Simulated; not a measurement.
# Optical spectrum of ZrO2 (Cubic zirconia), level by level

How far do the settings move the optical read-outs of ZrO2 (Cubic zirconia)? The cell comes from an older database entry, whose edges can differ from later determinations, mostly by under a per cent.

Main program and level: unnamed code; DFT, PBE, plane-wave PAW, default files, scalar-relativistic, independent-particle optical response without local fields.

The database entry behind the starting cell differs from later determinations by our own check (about 0.5 % short), so it need not match the best structure at ambient conditions.

**1. Set-up**

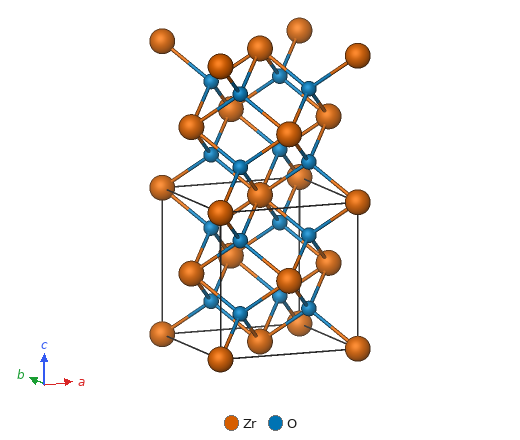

Start, viewed slightly off an axis; zirconium orange, oxygen blue. 1×1×2 cells are drawn. This picture shows the conventional cell, with its axes. Some periodic images of atoms are drawn too.

**2. Spectrum**

The spectrum is a sum over vertical transitions between filled and empty bands at the fixed density, so many empty bands are needed.

input.yaml reads:

```yaml
crystal:
  lattice:
    - [0.0, 2.535, 2.535]
    - [2.535, 0.0, 2.535]
    - [2.535, 2.535, 0.0]
  atoms:
    - { symbol: Zr, position: [0.0, 0.0, 0.0] }
    - { symbol: O, position: [0.75, 0.75, 0.75] }
    - { symbol: O, position: [0.25, 0.25, 0.25] }
kpoints:
  mp_grid: { grid: [8, 8, 8] }
scf:
  occupations: { method: fixed }
hamiltonian:
  xc: pbe
  pseudopotentials: { kind: paw }
output:
  optics:
    e_range: [0, 22]
    de: 0.05
    sigma: 0.1
    nscf_kmesh: { grid: [12, 12, 12] }
    bands: { spectra_wanted_up_to: 22 }
```

The run is started by

```sh
dft run input.yaml --threads 4 --pin off --max-ram 8192MiB --backend cpu --events-out ev --progress --plain --runs-dir out
```

Numbers of over 12 decimals in the logs are rounded to 6 here.

The program printed:

```text
[...]
Crystal: 3 atoms, lattice volume = 32.581 Å³
Basis set: ecut = 420 eV, 609 PW (Γ)
Bands: 16, of which v1, the nominal top of the filled ones, is band 12 counted from 1 (11 counted from 0)
[...]
Space group: Fm-3m (ITA 225), of the structure as read, at distance tolerance 3.2e-5 Å
k-points: 29 of 512
[...]
preconditioner: auto → none  [insulator: Δε(μ)=3.425 eV  Ē_g=17.353 eV  n_scr=14 (ndim 8)  ℏωp=30.5 eV  f_vac=0.023  ε∞_Penn≈4.1]
[...]
SCF 1 converged in 8 iterations: F = -5323.801809 eV  dr2 = 8.16e-13
[...]
SCF converged after 8 iterations
Free energy (F): -5323.801809 eV
[...]
Fermi energy:    12.345567 eV
[...]
(head of the table of spectra)
# eps_inf(xx yy zz) = 5.901200 5.901200 5.901200
# eps_inf_bands = all
# eps_inf_summed_bands(xx yy zz) = 5.845053 5.845053 5.845053
# eps_inf_completed(xx yy zz) = 5.901200 5.901200 5.901200
# k_sum = mesh_cells
# eps2_relative_error = 0.0092
# eps_inf_relative_error = 0.0037
# f_sum_n_eff(xx yy zz) = 17.489310 17.489310 17.489310 of n_electrons = 24.000000
# f_sum_n_eff_momentum_only(xx yy zz) = 16.295240 16.295240 16.295240
# n_bands = 34
# n_bands_set_by = photon_energy
# valid_up_to_ev = 33.863273
# evaluated_top_ev = 84.950000
# all_electron_strengths = true
# band_completion = completed
# lanczos_steps = 7
# wanted_up_to_ev = 22.000000
# change_inside_cells = 0.0007 (estimated)
```

It took 4.9 s on 4 threads of AMD EPYC 9R14 (Zen 4), shared host; peak memory 0.84 GiB.

Numbers from this step:

```
electronic dielectric constant ε∞, mean over x, y and z (by symmetry where fewer were run) : 5.901
absorption onset, first axis (α over 10⁴ cm⁻¹, or the direct gap if that lies higher)      : 3.854 eV
main peak of Im epsilon, first axis                                                        : 8.655 eV
centre of weight of the strongest loss peak in the window                                  : 13.51 eV
least direct gap on the mesh                                                               : 3.844 eV
bands summed                                                                               : 34
spectra valid up to                                                                        : 33.86 eV
program's estimate of the k-sum error in Im epsilon                                        : 0.92 %
electrons in the f-sum                                                                     : 17.49
```

Table of Im ε, any direction by photon energy; read off at these points:

| photon energy (eV) | Im ε, any direction |
| --- | --- |
| 3.0 | 0 |
| 4.0 | 1.37 |
| 5.0 | 3.92 |
| 6.0 | 5.08 |
| 7.0 | 6.89 |
| 8.0 | 12.1 |
| 8.2 | 12.3 |
| 8.6 | 12.1 |
| 9.0 | 7.42 |
| 10.0 | 4.44 |
| 10.6 | 4.50 |
| 11.0 | 3.49 |
| 12.0 | 1.58 |
| 13.0 | 0.403 |
| 14.0 | 0.413 |
| 15.0 | 0.785 |
| 16.0 | 1.00 |
| 17.0 | 0.605 |
| 18.0 | 0.518 |
| 19.0 | 1.99 |
| 20.0 | 2.15 |
| 20.5 | 3.07 |
| 21.0 | 2.54 |
| 22.0 | 1.65 |

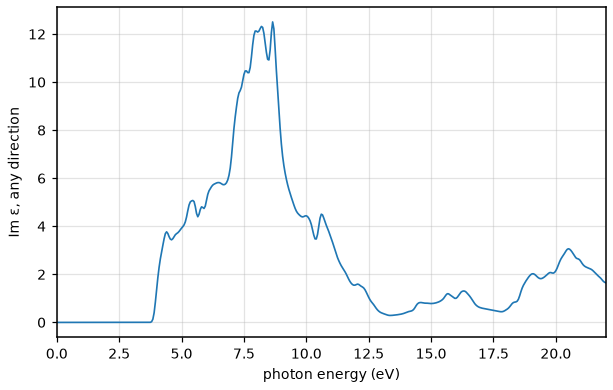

Im ε, any direction, plotted against photon energy.

The most distinct maxima of the Im ε, any direction lie at 8.65 and 20.50 eV, the highest at 8.65 eV. 

**3. Sum at the mesh points, 11×11×11**

How good is the plain sum over mesh points?

Changes to input.yaml since step 2:

```diff
@@ -21,3 +21,4 @@
     sigma: 0.1
-    nscf_kmesh: { grid: [12, 12, 12] }
+    nscf_kmesh: { grid: [11, 11, 11] }
+    kdotp_interpolation: "off"
     bands: { spectra_wanted_up_to: 22 }
```

The program printed:

```text
[...]
Crystal: 3 atoms, lattice volume = 32.581 Å³
Basis set: ecut = 420 eV, 609 PW (Γ)
Bands: 16, of which v1, the nominal top of the filled ones, is band 12 counted from 1 (11 counted from 0)
[...]
k-points: 29 of 512
[...]
SCF 1 converged in 8 iterations: F = -5323.801809 eV  dr2 = 8.16e-13
[...]
SCF converged after 8 iterations
Free energy (F): -5323.801809 eV
[...]
Fermi energy:    12.345567 eV
[...]
(head of the table of spectra)
# eps_inf(xx yy zz) = 5.900722 5.900722 5.900722
# eps_inf_bands = all
# eps_inf_summed_bands(xx yy zz) = 5.844574 5.844574 5.844574
# eps_inf_completed(xx yy zz) = 5.900722 5.900722 5.900722
# k_sum = mesh_points (output.optics.kdotp_interpolation: off)
# eps_inf_relative_error = 0.0029
# f_sum_n_eff(xx yy zz) = 17.488103 17.488103 17.488103 of n_electrons = 24.000000
# f_sum_n_eff_momentum_only(xx yy zz) = 16.296203 16.296203 16.296203
# n_bands = 34
# n_bands_set_by = photon_energy
# valid_up_to_ev = 33.898811
# evaluated_top_ev = 84.650000
# all_electron_strengths = true
# band_completion = completed
# lanczos_steps = 7
# wanted_up_to_ev = 22.000000
```

Elapsed: 2.9 s, on 4 threads; peak memory 0.41 GiB; 9.6 s of CPU time.

Numbers from this step:

- centre of weight of the strongest loss peak in the window: 13.57 eV
- least direct gap on the mesh: 3.928 eV
- spectra valid up to: 33.90 eV

The sum runs over mesh points 0.20 Å⁻¹ apart with no interpolation, so peaks are partly noise of the mesh and static values carry its error.

The Im ε has structure finer than the step of the table below, so its rows give means over 2 eV, whole bins alone (the curve runs from 0 to 22 eV). Peaks (eV: height): base run 8.7: 12.5, 20.5: 3.07; sum at the mesh points, 11×11×11 4.3: 5.01, 6.0: 5.99, 6.3: 10.1, 6.8: 7.02, 8.2: 14.9, 8.7: 12.3, 20.9: 4.83.

The runs together. Table of Im ε by photon energy; means over each step:

```
photon energy (eV)  base run  sum at the mesh points, 11×11×11
                 2         0                                 0
                 4      1.72                              1.71
                 6      5.22                              5.15
                 8      10.6                              10.7
                10      4.61                              4.62
                12      1.66                              1.63
                14     0.507                             0.514
                16     0.995                             0.982
                18     0.837                             0.866
                20      2.35                              2.36
```

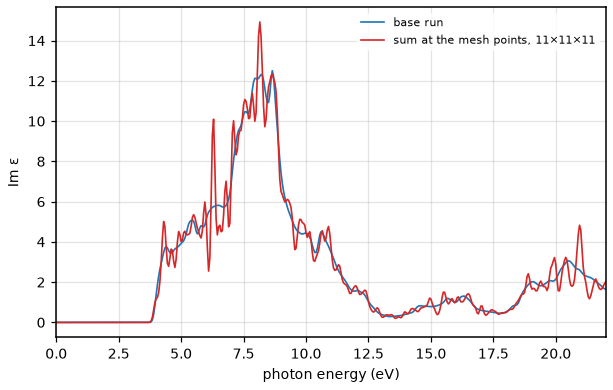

Im ε against photon energy.

ε∞ stays at 5.90, the least direct gap goes from 3.84 to 3.93 eV and the centre of weight of the strongest loss peak goes from 13.5 to 13.6 eV, in 59 % of the base run's time.

**4. Norm-conserving files**

The geometry of step 2 again, with the potentials and the cutoff changed.

Another family of potentials for the same physics.

This step: DFT, PBE, plane waves, norm-conserving files, scalar-relativistic, independent-particle optical response without local fields.

input.yaml, the sections that differ from step 3:

```yaml
hamiltonian:
  xc: pbe
  pseudopotentials: { kind: nc }
output:
  optics:
    e_range: [0, 22]
    de: 0.05
    sigma: 0.1
    nscf_kmesh: { grid: [12, 12, 12] }
    bands: { spectra_wanted_up_to: 22 }
# crystal, kpoints, scf: as in step 3
```

The cutoff isn't typed and follows the default for these files.

The program printed:

```text
[...]
Crystal: 3 atoms, lattice volume = 32.581 Å³
Basis set: ecut = 1240 eV, 3215 PW (Γ)
Bands: 16, of which v1, the nominal top of the filled ones, is band 12 counted from 1 (11 counted from 0)
[...]
k-points: 29 of 512
[...]
SCF 1 converged in 8 iterations: F = -2310.733264 eV  dr2 = 3.06e-8
[...]
SCF converged after 8 iterations
Free energy (F): -2310.733264 eV
[...]
Fermi energy:    12.401889 eV
[...]
(head of the table of spectra)
# eps_inf(xx yy zz) = 5.893100 5.893100 5.893100
# eps_inf_bands = all
# eps_inf_summed_bands(xx yy zz) = 5.838288 5.838288 5.838288
# eps_inf_completed(xx yy zz) = 5.893100 5.893100 5.893100
# k_sum = mesh_cells
# eps2_relative_error = 0.0096
# eps_inf_relative_error = 0.0037
# f_sum_n_eff(xx yy zz) = 17.599843 17.599843 17.599843 of n_electrons = 24.000000
# f_sum_n_eff_momentum_only(xx yy zz) = 19.616902 19.616902 19.616902
# n_bands = 34
# n_bands_set_by = photon_energy
# valid_up_to_ev = 33.888096
# evaluated_top_ev = 84.950000
# band_completion = completed
# lanczos_steps = 13
# wanted_up_to_ev = 22.000000
# change_inside_cells = 0.0007 (estimated)
```

Run time: 9 s. Hardware: 4 threads; peak memory 0.93 GiB.

Numbers from this step:

```
electronic dielectric constant ε∞, mean over x, y and z (by symmetry where fewer were run) : 5.893
absorption onset, first axis (α over 10⁴ cm⁻¹, or the direct gap if that lies higher)      : 3.855 eV
main peak of Im epsilon, first axis                                                        : 8.654 eV
centre of weight of the strongest loss peak in the window                                  : 13.51 eV
least direct gap on the mesh                                                               : 3.845 eV
spectra valid up to                                                                        : 33.89 eV
program's estimate of the k-sum error in Im epsilon                                        : 0.96 %
electrons in the f-sum                                                                     : 17.60
```

The runs together. Im ε against photon energy; read off at these points:

```
photon energy (eV)  base run  norm-conserving files
               3.0         0                      0
               4.0      1.37                   1.36
               5.0      3.92                   3.91
               6.0      5.08                   4.97
               7.0      6.89                   6.88
               8.0      12.1                   12.1
               8.2      12.3                   12.3
               8.6      12.1                   12.1
               9.0      7.42                   7.45
              10.0      4.44                   4.45
              10.6      4.50                   4.51
              11.0      3.49                   3.50
              12.0      1.58                   1.58
              13.0     0.403                  0.403
              14.0     0.413                  0.412
              15.0     0.785                  0.780
              16.0      1.00                  0.994
              17.0     0.605                  0.602
              18.0     0.518                  0.517
              19.0      1.99                   2.00
              20.0      2.15                   2.20
              20.5      3.07                   3.06
              21.0      2.54                   2.52
              22.0      1.65                   1.65
```

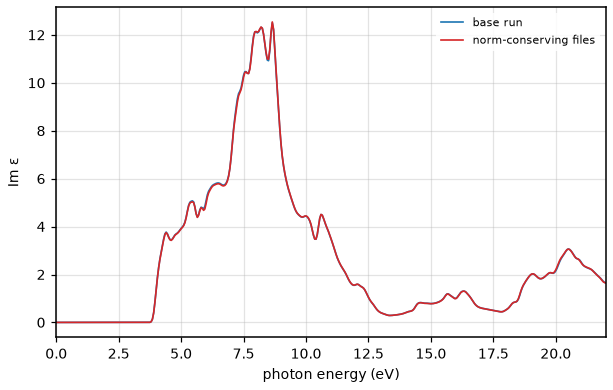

Im ε against photon energy.

ε∞ hardly moves (5.901 to 5.893), the least direct gap hardly moves (3.844 to 3.845 eV), the onset stays at 3.85 eV and the main peak hardly moves (8.655 to 8.654 eV), at 1.9 times the base run's time.

**5. The ladder**

Times are for 4 threads of AMD EPYC 9R14 (Zen 4), shared host. The runs compared:

```
no.                                                 run  least direct gap on the mesh (eV)  centre of weight of the strongest loss peak in the window (eV)  electronic dielectric constant ε∞, mean over x, y and z (by symmetry where fewer were run)   time  memory (GiB)
  1                                            spectrum                              3.844                                                           13.51                                                                                       5.901  4.9 s          0.84
  2  sum at the mesh points, 11×11×11 (k not converged)                              3.928                                                           13.57                                                                                       5.901  2.9 s          0.41
  3                               norm-conserving files                              3.845                                                           13.51                                                                                       5.893    9 s          0.93
```

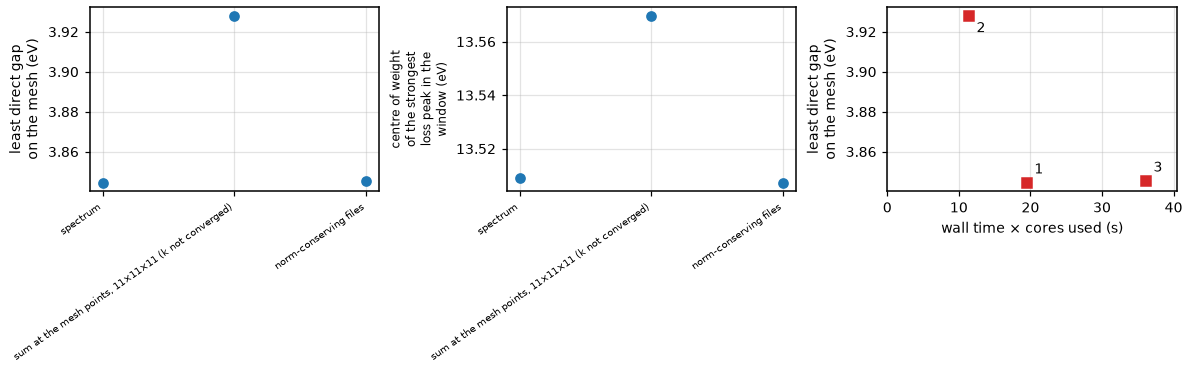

The series as plots; the last panel sets the first result against cost, with the runs numbered as in the table.

**6. What came out**

| Property | Result |
| --- | --- |
| electronic dielectric constant ε∞, mean over x, y and z (by symmetry where fewer were run) (independent particles) | 5.90 |
| absorption onset, first axis (α over 10⁴ cm⁻¹, or the direct gap if that lies higher) | 3.85 eV |
| main peak of Im epsilon, first axis | 8.66 eV |
| centre of weight of the strongest loss peak in the window, first axis | 13.5 eV |

In words: ε∞ changes by under 1 % in “norm-conserving files” and “sum at the mesh points, 11×11×11”. Absorption passes 10⁴ cm⁻¹ from the direct gap on, 3.84 eV, in the ultraviolet, so the visible is passed. Across the runs of step 5 the least direct gap on the mesh runs from 3.84 eV (spectrum) to 3.93 eV (sum at the mesh points, 11×11×11 (k not converged)), while the wall time spans a factor of 3.2. Excitons and phonon-assisted transitions are missing, and so are local fields; PBE gaps are as a rule too small, which pulls the onset down and ε∞ up. In the base run ε includes the program's bounded estimate of what the bands above those summed add.

[Logs are printed without paths, hosts, clocks, repeated set-up lines and the standing remarks that a program may print on its own settings, such as how far it seeks lower states.]

[Hosts, paths, dates, database ids (printed as entryN), source tags and the programs' standing remarks are cut or masked in the printed files.]
